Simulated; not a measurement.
# TiS₂: density of states, PBE and PBEsol

TiS₂ in the trigonal space group P3̄m1, a = 3.412 Å and c = 5.695 Å. The same cell was run with PBE and PBEsol. Each set counts from its own Fermi level. Curves are smoothed (Gaussian, σ = 0.1 eV).

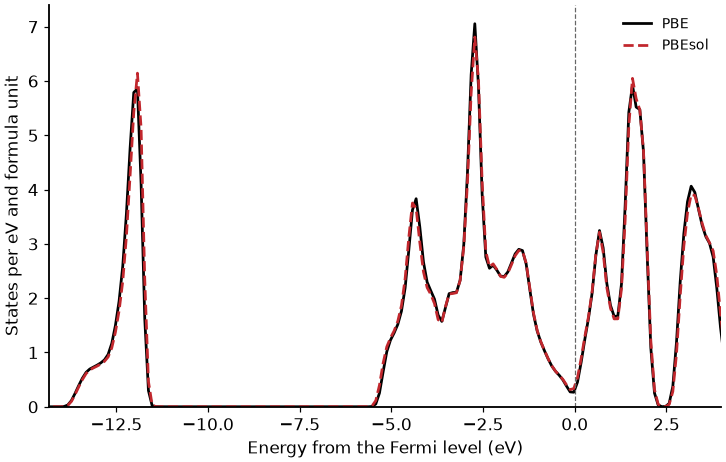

Means are taken over the group of filled bands that holds most of a shell.

| level | states at the Fermi level (per eV and formula unit) | mean energy of filled S 3s (eV) | mean energy of filled S 3p (eV) |
| --- | --- | --- | --- |
| PBE | 0.18 | −12.22 | −2.82 |
| PBEsol | 0.27 | −12.18 | −2.83 |

The mean energies in the table differ by less than 0.1 eV.

Counted by oxidation states this would be a semiconductor, so the functionals may have closed its gap.

Values given without a source come from calculations.

What the underlying runs cost (SCF, bands and DOS, TiS2, 3 atoms, k-mesh 12×12×6, cutoff 420 eV, dense mesh 18×18×8), all on 2 threads of Intel Xeon Platinum 8488C (Sapphire Rapids), shared host:

| level | wall time |
| --- | --- |
| PBE | 15 s |
| PBEsol | 11 s |
